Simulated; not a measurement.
**Single-point calculation of KSrNbBiO6**

- system: KSrNbBiO6 (10 atoms in the cell)
- method: DFT PBE, scalar-relativistic, plane waves, PAW, no spin polarisation

The structure derives from a Materials Project entry. Figures and captions count atoms from 1; the log counts them from 0 in places.

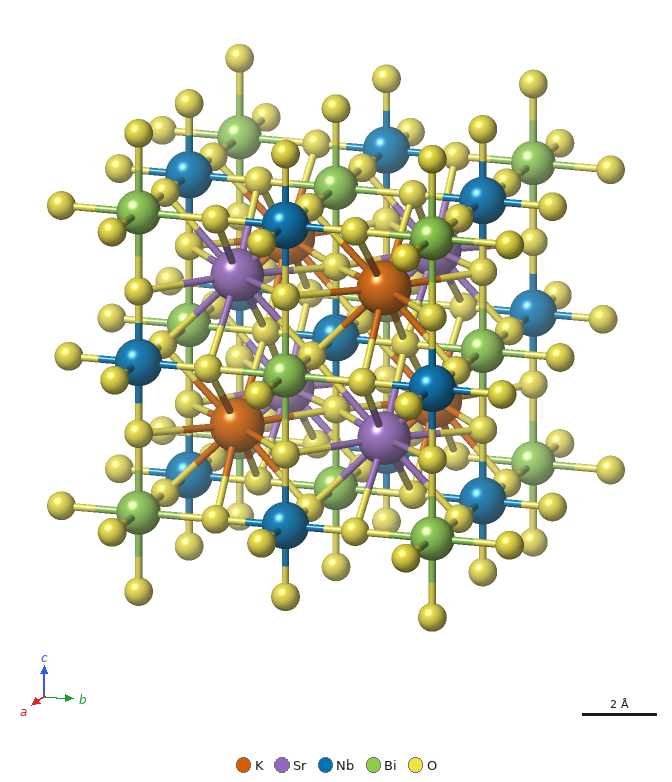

**Figure 1.** The structure as given in the input (ball-and-stick view of the cell 4 times as large as that of the calculation, set on its symmetry axes, seen slightly off an axis; bonded neighbours outside the cell are drawn too). An atom can appear more than once, as a periodic image.

## Key numbers

| quantity | value |
| --- | --- |
| outcome | converged |
| space group (tolerance 0.01 Å) | F-43m (216) |
| electrons treated | 83 |
| free energy | −25441.5346 eV |
| Fermi energy | 8.664 eV |
| gap on the k-point mesh | none (metallic) |
| pressure | −2.25 GPa |
| largest force (length of the vector) | 0.360 eV/Å |
| hardware | 2 threads of Arm Neoverse N1, 98 GiB of memory available, shared host |
| wall time | 65 s (CPU time 2.1 min) |
| peak memory | 0.5 GiB |

## Remarks

Spin–orbit coupling is left out, which matters for Bi. The cell holds an odd number of electrons but the run has no spin polarisation, so a band is left half filled.

## The input
```yaml
crystal:
  lattice:
    - [0.0, 4.23232694, 4.23232694]
    - [4.23232694, 0.0, 4.23232694]
    - [4.23232694, 4.23232694, 0.0]
  atoms:
    - { symbol: K, position: [0.25, 0.25, 0.25] }
    - { symbol: Sr, position: [0.75, 0.75, 0.75] }
    - { symbol: Nb, position: [0.5, 0.5, 0.5] }
    - { symbol: Bi, position: [0.0, 0.0, 0.0] }
    - { symbol: O, position: [0.737135, 0.262865, 0.262865] }
    - { symbol: O, position: [0.262865, 0.737135, 0.737135] }
    - { symbol: O, position: [0.737135, 0.737135, 0.262865] }
    - { symbol: O, position: [0.262865, 0.262865, 0.737135] }
    - { symbol: O, position: [0.262865, 0.737135, 0.262865] }
    - { symbol: O, position: [0.737135, 0.262865, 0.737135] }
basis:
  ecutwfc: 420
  fft_grid_basis: typed
kpoints:
  mp_grid: { grid: [6, 6, 6] }
hamiltonian:
  xc: pbe
  pseudopotentials: { kind: paw }
scf:
  occupations: { method: gaussian, width: 0.05 }
output:
  forces: true
  stress: true
  eigenvalues: true
  bader: true
  write_density: true
  volumetric_format: npy
  elf: true
```

Run as:
```bash
dft run input.yaml --threads 2 --pin off --max-ram 4096MiB --backend cpu --events-out ev --progress --plain --runs-dir out
```

## The program's output
```
Engine: dft, aarch64-unknown-linux-gnu
Pseudopotentials: kind: paw
Pseudopotential: K, paw, valence charge 9, recommended cutoff 420 eV (normal), K.paw
Pseudopotential: Sr, paw, valence charge 10, recommended cutoff 420 eV (normal), Sr.paw
Pseudopotential: Nb, paw, valence charge 13, recommended cutoff 420 eV (normal), Nb.paw
Pseudopotential: Bi, paw, valence charge 15, recommended cutoff 420 eV (normal), Bi.paw
Pseudopotential: O, paw, valence charge 6, recommended cutoff 420 eV (normal), O.paw
Functional definition: PBE
  parameter kappa = 0.804
  parameter beta = 0.06672455060314922
  exchange = pbe_x(kappa = kappa, mu = beta*pi^2/3)
  correlation = pbe_c(beta = beta)
Crystal: 10 atoms, lattice volume = 151.624 Å³
Basis set: ecut = 420 eV, 2975 PW (Γ), exchange–correlation on 90×90×90 points (8 copies of the dense FFT grid, shifted against one another)
Bands: 52, of which v1, the nominal top of the filled ones, is band 42 counted from 1 (41 counted from 0)
Symmetry: 24 space group operations
Space group: F-43m (ITA 216), of the structure as read, at distance tolerance 5.3e-5 Å
k-points: 16 of 216 (time reversal used)
Non-local potential: K, projectors of the file, l = 0: 3, l = 1: 2, l = 2: 2
Non-local potential: Sr, projectors of the file, l = 0: 3, l = 1: 2, l = 2: 2
Non-local potential: Nb, projectors of the file, l = 0: 3, l = 1: 2, l = 2: 2, l = 3: 1
Non-local potential: Bi, projectors of the file, l = 0: 2, l = 1: 2, l = 2: 2, l = 3: 2
Non-local potential: O, projectors of the file, l = 0: 2, l = 1: 2, l = 2: 1
PAW form: soft (Blöchl's): semilocal exchange-correlation on the pseudo side does not see the compensation charge
PAW one-centre angular grid: K, 110 points (default); XC on 64 Gauss nodes
PAW one-centre angular grid: Sr, 110 points (default); XC on 64 Gauss nodes
PAW one-centre angular grid: Nb, 590 points (default); XC on 64 Gauss nodes
PAW one-centre angular grid: Bi, 590 points (default); XC on 64 Gauss nodes
PAW one-centre angular grid: O, 110 points (default); XC on 64 Gauss nodes
Initial density: superposition of atomic densities (neutral atoms: chi_scale 0, normalization atom), corrected by the library's trained network
Initial wavefunctions: pseudopotential atomic-orbital guess
Functional: x = pbe(κ = 0.804, μ = 0.2195149727645171), c = pbe(β = 0.06672455060314922)
SCF iter   1: F=—  HF=-25441.536173 eV  |F-HF|=—  |Δ(HF+E_count)|=         —  Δρ=5.84e-3  dr2=2.91e-2  ethr=1.77e-3  ⟨swp⟩=8.0  Hψ=3624  notcnv=0  defer=9
preconditioner: auto → LDOS  [insulator: Δε(μ)=0.193 eV  Ē_g=14.769 eV  σ=0.050 eV  W_gap=0.70  n_scr=50 (ndim 8)  ℏωp=25.4 eV  f_vac=0.018  D(μ)=4.21/eV (n_scr^D=26)  ε∞_Penn≈4.0  β→1.0]
SCF iter   2: F=—  HF=-25441.536792 eV  |F-HF|=—  |Δ(HF+E_count)|=   6.19e-4  Δρ=2.23e-3  dr2=8.68e-3  ethr=3.50e-5  ⟨swp⟩=2.1  Hψ=1510  notcnv=0  defer=50
SCF iter   3: F=—  HF=-25441.535512 eV  |F-HF|=—  |Δ(HF+E_count)|=   1.28e-3  Δρ=1.53e-3  dr2=3.81e-3  ethr=1.05e-5  ⟨swp⟩=2.1  Hψ=1420  notcnv=0  defer=50
SCF iter   4: F=—  HF=-25441.534779 eV  |F-HF|=—  |Δ(HF+E_count)|=   7.34e-4  Δρ=5.47e-4  dr2=8.16e-4  ethr=4.59e-6  ⟨swp⟩=2.0  Hψ=1039  notcnv=0  defer=50
SCF iter   5: F=—  HF=-25441.534569 eV  |F-HF|=—  |Δ(HF+E_count)|=   2.10e-4  Δρ=4.15e-4  dr2=2.68e-4  ethr=9.83e-7  ⟨swp⟩=2.1  Hψ=1278  notcnv=0  defer=50
SCF iter   6: F=—  HF=-25441.534504 eV  |F-HF|=—  |Δ(HF+E_count)|=   6.46e-5  Δρ=1.44e-4  dr2=2.83e-5  ethr=3.23e-7  ⟨swp⟩=2.0  Hψ=1036  notcnv=0  defer=50
SCF iter   7: F=—  HF=-25441.534631 eV  |F-HF|=—  |Δ(HF+E_count)|=   1.27e-4  Δρ=4.81e-5  dr2=2.32e-6  ethr=3.41e-8  ⟨swp⟩=2.1  Hψ=1298  notcnv=0  defer=54
SCF iter   8: F=—  HF=-25441.534631 eV  |F-HF|=—  |Δ(HF+E_count)|=   8.22e-8  Δρ=1.41e-5  dr2=2.36e-7  ethr=2.79e-9  ⟨swp⟩=2.0  Hψ=1334  notcnv=0  defer=54
SCF iter   9: F=-25441.534631 eV  HF=-25441.534631 eV  |F-HF|=1.47e-9  |Δ(HF+E_count)|=   8.60e-8  Δρ=1.46e-6  dr2=1.80e-9  ethr=1.20e-10  ⟨swp⟩=11.5  Hψ=3883  notcnv=0
SCF 1 converged in 9 iterations: F = -25441.534631 eV  dr2 = 1.80e-9
  greatest PAW one-centre occupation: 0.999 electrons in one spin orbital (limit 2), on the Nb atom at site 2 (counted from 0), in its partial waves of l = 0
SCF converged after 9 iterations
Free energy (F): -25441.534631 eV
Harris-Foulkes:  -25441.534631 eV  (|F-HF|=1.47e-9)
Internal energy: -25441.529344 eV  (E = F + TS)
E sigma→0 (E₀):  -25441.531987 eV
Entropy (-TS):   -0.005286 eV (-0.529 meV/atom)
Fermi energy:    8.664361 eV
--- Per-component energies (eV) ---
  E_band       = -433.149940
  E_kinetic    = 2239.045073
  E_local      = -5722.623289  (includes V_loc(G=0)·N_el)
  E_nonlocal   = 1183.510360
  E_hartree    = 1896.931275
  E_xc         = -1078.188716
  E_vxc        = -1249.098189  (∫ρ·V_xc dr)
  E_paw        = -18161.200693  (= ΣΔE_a)
  E_vpaw       = -677.860252  (= ΣTr[D̂ρ^β])
  E_aug_tail   = 0.014057  (compensation charges beyond the density's cutoff)
  E_ewald      = -5799.017412
  E_smearing   = -0.005286  (= −TS)
  E_closure    = -0.000000  (closes the sum)
  Σ components = -25441.534631   (vs F -25441.534631, Δ=0.00e0)
--- Forces (eV/Å), atoms counted from 1 ---
  atom   1  K      0.00000000    -0.00000000     0.00000000
  atom   2  Sr     0.00000000    -0.00000000     0.00000000
  atom   3  Nb    -0.00000000     0.00000000     0.00000000
  atom   4  Bi    -0.00000000     0.00000000     0.00000000
  atom   5  O      0.35982506     0.00000000     0.00000000
  atom   6  O     -0.35982506    -0.00000000     0.00000000
  atom   7  O      0.00000000    -0.00000000    -0.35982506
  atom   8  O     -0.00000000     0.00000000     0.35982506
  atom   9  O     -0.00000000     0.35982506     0.00000000
  atom  10  O      0.00000000    -0.35982506    -0.00000000
  max |Σ_I F_I| component: 9.25e-17 eV/Å
--- Stress (GPa, compression-positive) ---
       -2.248921      -0.000000      -0.000000
       -0.000000      -2.248921       0.000000
        0.000000       0.000000      -2.248921
  P = ⅓ Tr σ = -2.2489 GPa (-22.489 kbar)
--- Band table (eV; the first three rows and the last of 16) ---
  k-point 0: bands = ["-46.9666", "-26.0274", "-23.1044", "-23.1044", "-23.1044", "-19.8825", "-13.9540", "-13.9540", "-13.7266", "-13.7266", "-13.7266", "-9.5451", "-8.2010", "-8.2010", "-8.2010", "-8.1862", "-8.1862", "-8.0121", "-8.0121", "-8.0121", "-3.4624", "-3.4624", "-3.4624", "-1.4196", "4.2149", "4.2149", "4.2149", "4.3682", "4.3682", "4.5683", "4.5683", "4.5683", "6.7924", "6.7924", "6.7924", "6.9134", "6.9134", "6.9134", "7.7343", "7.7343", "7.7343", "8.1778", "11.2846", "11.2846", "11.2846", "13.1216", "13.2853", "13.2853", "13.2853", "13.5808", "13.5808", "15.9369"]
  k-point 1: bands = ["-46.9666", "-26.0274", "-23.1045", "-23.1044", "-23.1044", "-19.8822", "-13.9525", "-13.9525", "-13.7264", "-13.7264", "-13.7262", "-9.4976", "-8.4539", "-8.4539", "-8.4040", "-8.0597", "-8.0597", "-7.8881", "-7.8704", "-7.8704", "-3.4545", "-3.4545", "-3.4336", "-1.2762", "3.5993", "3.5993", "3.9323", "4.5768", "4.5768", "4.5834", "5.1014", "5.1014", "6.4986", "6.6376", "6.6376", "6.8423", "6.9405", "6.9405", "7.6002", "7.6002", "7.6736", "8.6156", "11.2638", "11.3557", "11.3557", "13.2022", "13.3148", "13.3148", "13.7506", "13.8086", "13.8086", "15.4432"]
  k-point 2: bands = ["-46.9666", "-26.0274", "-23.1047", "-23.1045", "-23.1045", "-19.8815", "-13.9494", "-13.9494", "-13.7262", "-13.7262", "-13.7256", "-9.3526", "-8.7316", "-8.6443", "-8.6443", "-8.0470", "-8.0470", "-7.7649", "-7.6618", "-7.6618", "-3.4385", "-3.4385", "-3.3761", "-0.9684", "3.1210", "3.1210", "3.4236", "4.6064", "4.6785", "4.6785", "5.7751", "5.7751", "5.8906", "6.3422", "6.3422", "6.9714", "7.0210", "7.0210", "7.2900", "7.2900", "7.5219", "9.2461", "11.1843", "11.4351", "11.4351", "13.3384", "13.3384", "13.5563", "14.2771", "14.2771", "14.5358", "15.1905"]
  k-point 15: bands = ["-46.9666", "-26.0273", "-23.1049", "-23.1047", "-23.1041", "-19.8807", "-13.9575", "-13.9506", "-13.7258", "-13.7257", "-13.7254", "-9.4127", "-8.8971", "-8.5000", "-8.3516", "-8.2321", "-8.0723", "-7.7346", "-7.6934", "-7.6423", "-3.3983", "-3.3862", "-3.3615", "-1.2809", "3.2341", "4.1085", "4.3109", "4.6210", "4.8119", "4.9639", "4.9787", "5.3058", "5.9026", "6.2000", "6.3204", "6.3724", "6.4445", "6.6223", "6.8443", "7.1176", "7.5342", "8.1588", "11.3800", "11.7301", "11.9803", "13.7505", "14.3154", "14.5690", "14.6402", "14.8640", "15.1080", "15.2236"]
--- Bader charges: 10 sites ---
  site symbol  charge [e]  shift [e]
     0      K      0.8371     0.0000
     1     Sr      1.6458     0.0000
     2     Nb      2.7012     0.0025
     3     Bi      2.1293     0.0006
     4      O     -1.2189     0.0003
     5      O     -1.2189     0.0003
     6      O     -1.2189     0.0003
     7      O     -1.2189     0.0003
     8      O     -1.2189     0.0003
     9      O     -1.2189     0.0003
  estimated error of the sums over rays = 4.3e-4 e
```

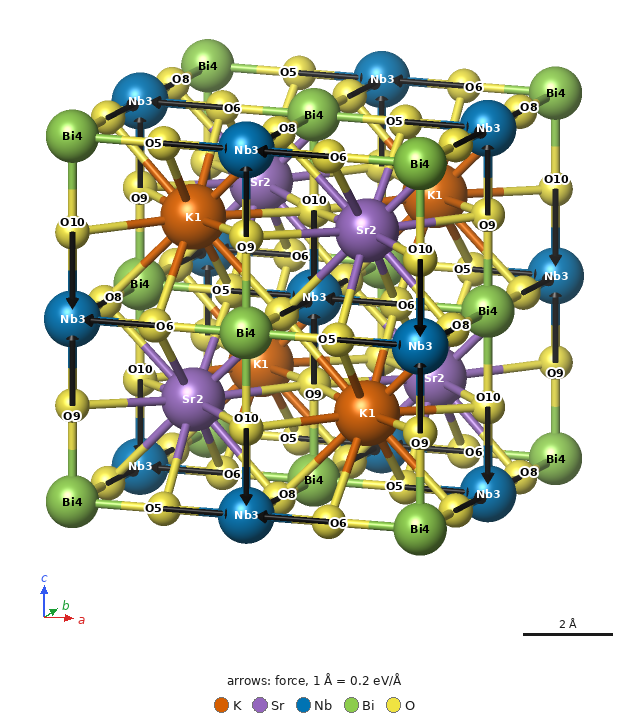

**Figure 2.** Forces on the atoms as black arrows (ball-and-stick view of the cell 4 times as large as that of the calculation, set on its symmetry axes, seen slightly off an axis; atoms are numbered from 1 in the order of the input). The largest act on all 6 O atoms (0.36 eV/Å). The geometry is not a stationary point of this energy.

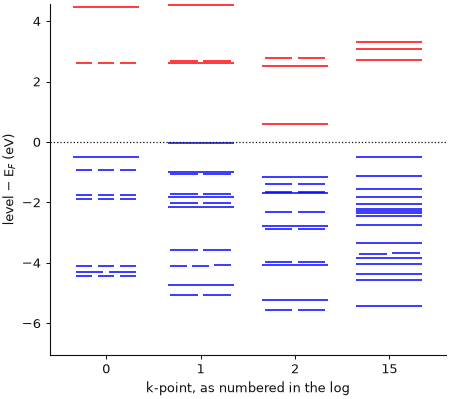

**Figure 3.** Kohn–Sham levels near the Fermi level (dotted) at the few k-points that the log prints; levels within 0.02 eV of each other stand side by side. The system is metallic on the full mesh.
